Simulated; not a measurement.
# N on the S site in SrAl₂S₄: how the atoms around it move

N on the S site in SrAl₂S₄, a crystal with space group Cccm: charge state −1, in a supercell of 56 atoms. The atoms were relaxed with PBEsol.

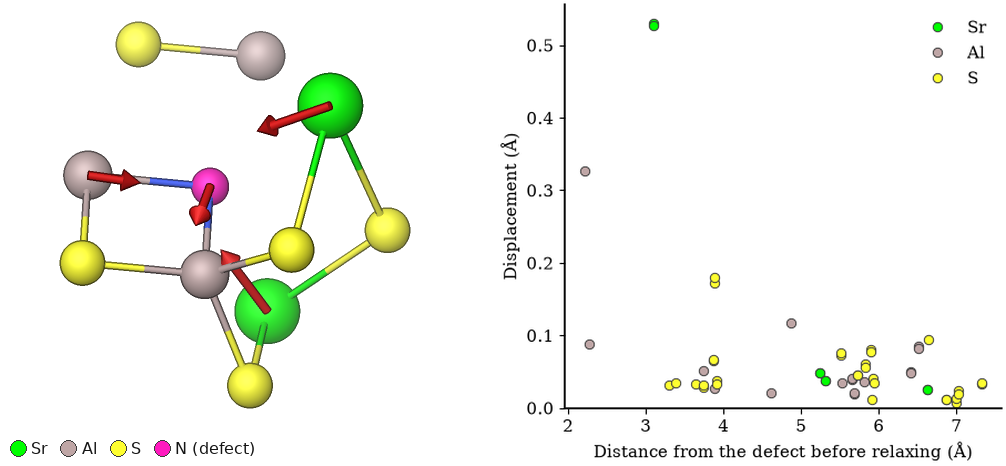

Left: the surroundings of the defect before relaxing, with arrows 3 times as long as the displacements. Right: how far each other atom moves.

The nearest neighbours of the N atom are two Al. Their distance from it shrinks from 2.24 to 1.84 Å on average. N itself leaves the site's centre by 0.34 Å. The largest displacement of another atom is 0.53 Å; beyond 5.9 Å, half the shortest distance between a defect and its periodic image, no atom moves by more than 0.10 Å.

Run time: 3.1 min on 2 threads of Arm Neoverse V2, shared host (relaxation of atoms, PBEsol, Sr8Al16S31N, 56 atoms, charge -1, k-mesh 1×1×1, cutoff 420 eV).
